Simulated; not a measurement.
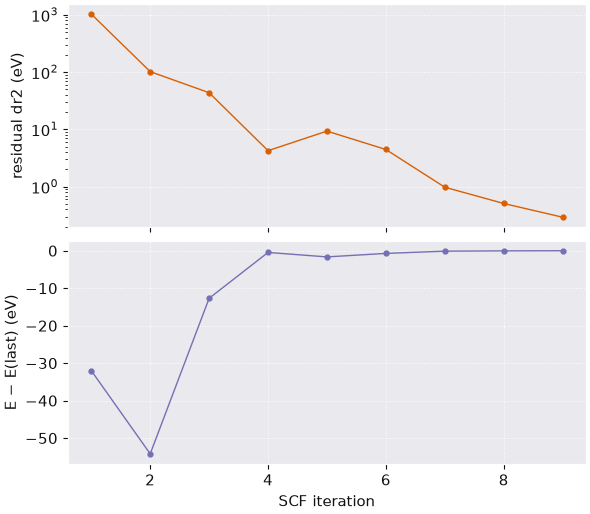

The plot shows the SCF iterations of a calculation: density residual dr2, Harris–Foulkes energy less its last value.

La$_{2}$CuSi$_{3}$ (6 atoms in the cell), run with an electronic-structure code.

```
crystal:
  lattice:
    - [4.130343043491, -2.88675578568e-11, 0.0]
    - [-2.065171521721, 3.576982002022, 0.0]
    - [0.0, 0.0, 8.6984353942]
  atoms:
    - { symbol: Cu, position: [0.6666666666667, 0.3333333333333, 0.0] }
    - { symbol: La, position: [0.3333333333333, 0.6666666666667, 0.24623919] }
    - { symbol: La, position: [0.3333333333333, 0.6666666666667, 0.75376081] }
    - { symbol: Si, position: [0.6666666666667, 0.3333333333333, 0.5] }
    - { symbol: Si, position: [0.0, 0.0, 0.0] }
    - { symbol: Si, position: [0.0, 0.0, 0.5] }
  symmetry: { detect: false }
basis:
  ecutwfc: "550 eV"
  ecutrho_ratio: 4
kpoints:
  mp_grid: { grid: [8, 8, 4] }
hamiltonian:
  xc: pbesol
  hubbard: { sites: [{ species: Cu, l: d, u_eff: 1.0 }], double_counting: amf }
scf:
  occupations: { method: gaussian, width: 0.05 }
output:
  forces: true
  stress: true
magnetization:
  noncollinear: true
  spin_orbit: true
```

Launched with:
```bash
dft run input.yaml --threads 8 --pin off --max-ram 15360MiB --backend cpu --events-out ev --progress --plain --runs-dir out
```

Q: Did the calculation converge?

A: It was still iterating, at step 9, when the time limit ended it. The residual is still falling at the last step (down to 0.29). From the first spectrum the program read the system as a metal and chose the Kerker preconditioner.

Q: Read the residual at the first and at the last step drawn.

A: It starts near 10³ and ends near 0.29 eV.

The run behind this (6 atoms in its input) was stopped at its time limit after 61 s of wall time on 8 threads of Intel Xeon Platinum 8488C (Sapphire Rapids), with a peak memory of 6.2 GiB. The host was shared, and the program was a development build.
